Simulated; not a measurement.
# CH₆NOSbSi: single points with varied inputs, part 2 of 2

Gaussian basis; the settings change from run to run. Earlier steps stand in the parts before.

## 8. revPBE0/def2-SVPD

Set apart from the defaults: atoms shaken by 0.08 Å, D3(BJ) with three-body dispersion, relativity set to none.

in.yaml reads:

```yaml
crystal:
  periodic: [false, false, false]
  atoms:
    - {symbol: Si, position_ang: [-1.678298, 0.861913, 0.178328]}
    - {symbol: O, position_ang: [-0.434704, -0.025470, -0.145179]}
    - {symbol: C, position_ang: [0.838762, 0.705073, 0.048261]}
    - {symbol: N, position_ang: [2.045525, -0.015499, -0.091728]}
    - {symbol: Sb, position_ang: [2.206058, -2.002679, -0.263960]}
    - {symbol: H, position_ang: [-2.737334, -0.268116, 0.294105]}
    - {symbol: H, position_ang: [-1.692997, 1.467199, 1.571638]}
    - {symbol: H, position_ang: [-1.977858, 1.762270, -1.025376]}
    - {symbol: H, position_ang: [0.931531, 1.919559, 0.029773]}
    - {symbol: H, position_ang: [0.917018, -2.202145, -1.477078]}
    - {symbol: H, position_ang: [1.395955, -2.527207, 1.052330]}
basis:
  gaussian: {orbitals: def2-SVPD}
hamiltonian: {xc: {name: revPBE0}, dispersion: d3bjatm, pseudopotentials: {relativity: none}}
output: {forces: true}
```

Started as:

```
$ dft run in.yaml --threads 4 --pin off --events-out ev --progress --plain --max-ram 10444MiB
```

Output:

```text
Functional definition: revPBE0
  name "revPBE0"
  cite "Zhang & Yang, Phys. Rev. Lett. 80, 890 (1998) doi:10.1103/PhysRevLett.80.890"
  cite "Adamo & Barone, J. Chem. Phys. 110, 6158 (1999) doi:10.1063/1.478522"
  cite "Perdew, Burke & Ernzerhof, Phys. Rev. Lett. 77, 3865 (1996) doi:10.1103/PhysRevLett.77.3865"
  parameter a = 0.25
  parameter kappa = 1.245
  parameter beta = 0.06672455060314922
  exchange = (1 - a)*pbe_x(kappa = kappa, mu = beta*pi^2/3) + a*exact_x
  correlation = pbe_c(beta = beta)
1739 factors; integrals over basis functions are off by at most 1.1e-3 eV
mean field evaluation 1: about -19070.1498 eV, gradient 5.5e1 eV
mean field evaluation 2: about -19053.0874 eV, gradient 1.0e2 eV
mean field evaluation 4: about -19075.8601 eV, gradient 1.0e1 eV
mean field evaluation 8: about -19076.1441 eV, gradient 8.1e-1 eV
mean field evaluation 16: about -19076.1457 eV, gradient 1.8e-4 eV
mean field -19076.14565981 eV, -701.0354227222 hartree, gradient 5.3e-5 eV, S^2 0.000000; 0 other end points of the search recorded, 0 dependent functions left out
the calculation of the forces begins
reference -19076.14570923 eV, -701.0354245381 hartree; 32, 32 occupied and 135, 135 virtual orbitals, 1739 factors
Total energy: -19076.70573509 eV, -701.0560051091 hartree
Atom 0 at    -1.678298     0.861913     0.178328 Å, force    -6.137673     1.331441     0.926055 eV/Å
Atom 1 at    -0.434704    -0.025470    -0.145179 Å, force     7.499993     0.258742     0.127838 eV/Å
Atom 2 at     0.838762     0.705073     0.048261 Å, force     4.994280    -4.234315    -2.471025 eV/Å
Atom 3 at     2.045525    -0.015499    -0.091728 Å, force    -6.278988     5.995798     1.589490 eV/Å
Atom 4 at     2.206058    -2.002679    -0.263960 Å, force     0.871229    -1.226074    -2.231921 eV/Å
Atom 5 at    -2.737334    -0.268116     0.294105 Å, force     0.263061     0.929609    -0.222204 eV/Å
Atom 6 at    -1.692997     1.467199     1.571638 Å, force     0.310359     0.260143    -0.616667 eV/Å
Atom 7 at    -1.977858     1.762270    -1.025376 Å, force     0.123989    -0.051795     0.807323 eV/Å
Atom 8 at     0.931531     1.919559     0.029773 Å, force    -0.819321    -2.931936     0.271845 eV/Å
Atom 9 at     0.917018    -2.202145    -1.477078 Å, force     0.316367    -0.065859     0.723926 eV/Å
Atom 10 at     1.395955    -2.527207     1.052330 Å, force    -1.143297    -0.265754     1.095340 eV/Å
Dipole moment:    -0.220029     0.246143     0.094416 e Å
```

Run time: 3.3 s. Hardware: 4 threads, shared host; peak memory 0.55 GiB.

Largest force 8.826 eV/Å, dipole 1.65 D.

## 9. B2GP-PLYP/def2-SVP

Options: coordinates scaled by 0.92, density fitting with def2-universal-jkfit, high accuracy.

in.yaml reads:

```yaml
crystal:
  periodic: [false, false, false]
  atoms:
    - {symbol: Si, position_ang: [-1.574195, 0.712331, 0.182283]}
    - {symbol: O, position_ang: [-0.206012, 0.037409, 0.021657]}
    - {symbol: C, position_ang: [0.888402, 0.625848, -0.038636]}
    - {symbol: N, position_ang: [1.919732, 0.130875, -0.157630]}
    - {symbol: Sb, position_ang: [2.085247, -1.757296, -0.283387]}
    - {symbol: H, position_ang: [-2.475372, -0.304834, 0.194566]}
    - {symbol: H, position_ang: [-1.613967, 1.417824, 1.351187]}
    - {symbol: H, position_ang: [-1.804076, 1.559673, -0.864088]}
    - {symbol: H, position_ang: [0.816235, 1.632098, 0.027001]}
    - {symbol: H, position_ang: [0.914820, -1.987577, -1.319280]}
    - {symbol: H, position_ang: [1.109356, -2.118788, 0.905279]}
basis:
  gaussian: {orbitals: def2-SVP, fitting: {mean_field: def2-universal-jkfit}}
hamiltonian: {xc: {name: B2GP-PLYP}}
accuracy: high
output: {forces: true}
```

Same command.

Output:

```text
Functional definition: B2GP-PLYP
  name "B2GP-PLYP"
  cite "Karton, Tarnopolsky, Lamère, Schatz & Martin, J. Phys. Chem. A 112, 12868 (2008) doi:10.1021/jp801805p"
  cite "Becke, Phys. Rev. A 38, 3098 (1988) doi:10.1103/PhysRevA.38.3098"
  cite "Lee, Yang & Parr, Phys. Rev. B 37, 785 (1988) doi:10.1103/PhysRevB.37.785"
  parameter a = 0.65
  parameter c = 0.36
  exchange = (1 - a)*b88_x + a*exact_x
  correlation = (1 - c)*lyp_c + c*(mp2_os + mp2_ss)
683 factors; integrals over basis functions are off by at most 2.9e-1 eV
mean field evaluation 1: about -19046.0717 eV, gradient 4.3e1 eV
mean field evaluation 2: about -19046.0724 eV, gradient 4.3e1 eV
mean field evaluation 4: about -19049.6888 eV, gradient 3.8e0 eV
mean field evaluation 8: about -19049.7267 eV, gradient 9.5e-2 eV
mean field evaluation 16: about -19049.7267 eV, gradient 2.5e-6 eV
mean field -19049.72670395 eV, -700.0645440016 hartree, gradient 5.4e-8 eV, S^2 0.000000; 0 other end points of the search recorded, 0 dependent functions left out
12 core orbitals not correlated: weight in the atoms' cores, before any rotation towards them, 1.000 or more for the frozen orbitals, at most 0.000 for the correlated occupied ones
reference -19049.72672529 eV, -700.0645447857 hartree; 20, 20 occupied and 84, 84 virtual orbitals, 683 factors
second order -21.40578036 eV of doubles, -0.00000000 eV of singles
the calculation of the forces begins
Total energy: -19057.43280622 eV, -700.3477380365 hartree
Atom 0 at    -1.574195     0.712331     0.182283 Å, force    -3.859254     1.465865     0.426861 eV/Å
Atom 1 at    -0.206012     0.037409     0.021657 Å, force    -0.609383    -5.569437    -0.283799 eV/Å
Atom 2 at     0.888402     0.625848    -0.038636 Å, force    -3.864818     4.427732     0.597320 eV/Å
Atom 3 at     1.919732     0.130875    -0.157630 Å, force    10.656992    -1.188087    -0.996874 eV/Å
Atom 4 at     2.085247    -1.757296    -0.283387 Å, force     4.366293    -3.868629    -0.610254 eV/Å
Atom 5 at    -2.475372    -0.304834     0.194566 Å, force    -2.156857    -2.133031     0.048677 eV/Å
Atom 6 at    -1.613967     1.417824     1.351187 Å, force    -0.156918     1.551659     2.513954 eV/Å
Atom 7 at    -1.804076     1.559673    -0.864088 Å, force    -0.563661     1.854723    -2.233567 eV/Å
Atom 8 at     0.816235     1.632098     0.027001 Å, force    -0.390485     4.496613     0.299472 eV/Å
Atom 9 at     0.914820    -1.987577    -1.319280 Å, force    -1.876193    -0.407335    -1.773427 eV/Å
Atom 10 at     1.109356    -2.118788     0.905279 Å, force    -1.545716    -0.630073     2.011636 eV/Å
Dipole moment:    -0.489469     0.135284     0.050708 e Å
```

Wall time 9 s (4 threads, shared host); peak memory 0.29 GiB.

Largest force 10.769 eV/Å, dipole 2.45 D.

## 10. SVWN5/def2-SVP

in.yaml reads:

```yaml
crystal:
  periodic: [false, false, false]
  atoms:
    - {symbol: Si, position_ang: [-1.711082, 0.774272, 0.198134]}
    - {symbol: O, position_ang: [-0.223926, 0.040662, 0.023540]}
    - {symbol: C, position_ang: [0.965654, 0.680269, -0.041995]}
    - {symbol: N, position_ang: [2.086665, 0.142255, -0.171337]}
    - {symbol: Sb, position_ang: [2.266573, -1.910104, -0.308030]}
    - {symbol: H, position_ang: [-2.690622, -0.331342, 0.211485]}
    - {symbol: H, position_ang: [-1.754312, 1.541113, 1.468682]}
    - {symbol: H, position_ang: [-1.960952, 1.695296, -0.939226]}
    - {symbol: H, position_ang: [0.887212, 1.774019, 0.029349]}
    - {symbol: H, position_ang: [0.994369, -2.160410, -1.434000]}
    - {symbol: H, position_ang: [1.205822, -2.303030, 0.983999]}
basis:
  gaussian: {orbitals: def2-SVP}
hamiltonian: {xc: {name: SVWN5}}
output: {forces: true}
```

Same command.

Output:

```text
Functional definition: SVWN5
  name "SVWN5"
  cite "Dirac, Proc. Camb. Phil. Soc. 26, 376 (1930) doi:10.1017/S0305004100016108"
  cite "Slater, Phys. Rev. 81, 385 (1951) doi:10.1103/PhysRev.81.385"
  cite "Vosko, Wilk & Nusair, Can. J. Phys. 58, 1200 (1980) doi:10.1139/p80-159"
  exchange = slater_x
  correlation = vwn5_c
1333 factors; their error is unknown
mean field evaluation 1: about -18993.4025 eV, gradient 6.3e1 eV
mean field evaluation 2: about -18904.9346 eV, gradient 1.6e2 eV
mean field evaluation 4: about -19000.9406 eV, gradient 2.4e1 eV
mean field evaluation 8: about -19002.0801 eV, gradient 2.3e-1 eV
mean field evaluation 16: about -19002.0192 eV, gradient 1.2e-3 eV
mean field -19002.01923365 eV, -698.3113268055 hartree, gradient 1.6e-5 eV, S^2 0.000000; 0 other end points of the search recorded, 0 dependent functions left out
the calculation of the forces begins
reference -19002.01927279 eV, -698.3113282436 hartree; 32, 32 occupied and 84, 84 virtual orbitals, 1333 factors
Total energy: -19002.01927279 eV, -698.3113282436 hartree
Atom 0 at    -1.711082     0.774272     0.198134 Å, force    -0.276430     0.159926     0.034326 eV/Å
Atom 1 at    -0.223926     0.040662     0.023540 Å, force     0.712330    -0.294653    -0.079986 eV/Å
Atom 2 at     0.965654     0.680269    -0.041995 Å, force    -0.605408    -0.500883     0.022427 eV/Å
Atom 3 at     2.086665     0.142255    -0.171337 Å, force     0.562188     0.023502    -0.046963 eV/Å
Atom 4 at     2.266573    -1.910104    -0.308030 Å, force     0.526687    -0.256092    -0.061601 eV/Å
Atom 5 at    -2.690622    -0.331342     0.211485 Å, force    -0.244517    -0.263134     0.004058 eV/Å
Atom 6 at    -1.754312     1.541113     1.468682 Å, force    -0.025078     0.185604     0.325641 eV/Å
Atom 7 at    -1.960952     1.695296    -0.939226 Å, force    -0.077513     0.224923    -0.290504 eV/Å
Atom 8 at     0.887212     1.774019     0.029349 Å, force    -0.078766     0.760641     0.051680 eV/Å
Atom 9 at     0.994369    -2.160410    -1.434000 Å, force    -0.259946    -0.011064    -0.131861 eV/Å
Atom 10 at     1.205822    -2.303030     0.983999 Å, force    -0.233547    -0.028770     0.172782 eV/Å
Dipole moment:    -0.459380     0.077533     0.044739 e Å
```

Wall time 0.8 s (4 threads, shared host).

Largest force 0.786 eV/Å, dipole 2.25 D.

## 11. All runs side by side

```tsv
level	charge	multiplicity	geometry	functions	energy (eV)	time
HSE06/def2-mTZVPP	0	1	shaken	160	-19096.658	3.4 s
B2GP-PLYP/def2-TZVPD	-1	2	relaxed	267	-19072.047	4.3 min
wB97/STO-3G	0	1	relaxed	57	-182570.607	1.6 s
wB97X-V/def2-mTZVPP	0	1	relaxed	160	-19085.310	31 s
revPBE/x2c-TZVPPall	0	1	relaxed	279	-188917.491	2.4 s
wB97X-V/def2-TZVP	1	2	relaxed	216	-19076.570	85 s
revPBE0/def2-SVPD	0	1	shaken	167	-19076.706	3.3 s
B2GP-PLYP/def2-SVP	0	1	scaled	116	-19057.433	9 s
SVWN5/def2-SVP	0	1	relaxed	116	-19002.019	0.8 s
```

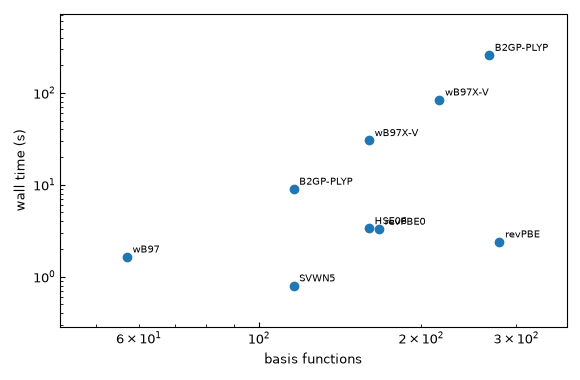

Wall time against the number of basis functions (shared host).

## 12. Results

The summary covers parts 1 to 2.

```
                                         quantity                          value
                                             runs                              9
                                         quickest          SVWN5/def2-SVP, 0.8 s
                                          slowest  B2GP-PLYP/def2-TZVPD, 4.3 min
spread of total energies, same state and geometry                    169915.5 eV
                  dipole, same state and geometry                 2.25 to 3.45 D
```

What this shows: Run time spans a factor of 323, from SVWN5/def2-SVP to B2GP-PLYP/def2-TZVPD. The jobs differ in tasks and options as well as level. Total energies at one charge and spin differ by 169915 eV between levels, so only differences within one level mean anything. Some of these runs are scalar-relativistic and others not, which shifts the totals of all-electron atoms past neon by eV; core potentials, where a basis has them, take the core out of the total altogether. At the PBE0-D4/def2-TZVP geometry and in the same state, runs without warnings or point charges leave forces up to 3.79 eV/Å (wB97/STO-3G), against 10.8 eV/Å where the atoms were moved. At that geometry and state the dipole changes by 53 % between the lowest and highest value.
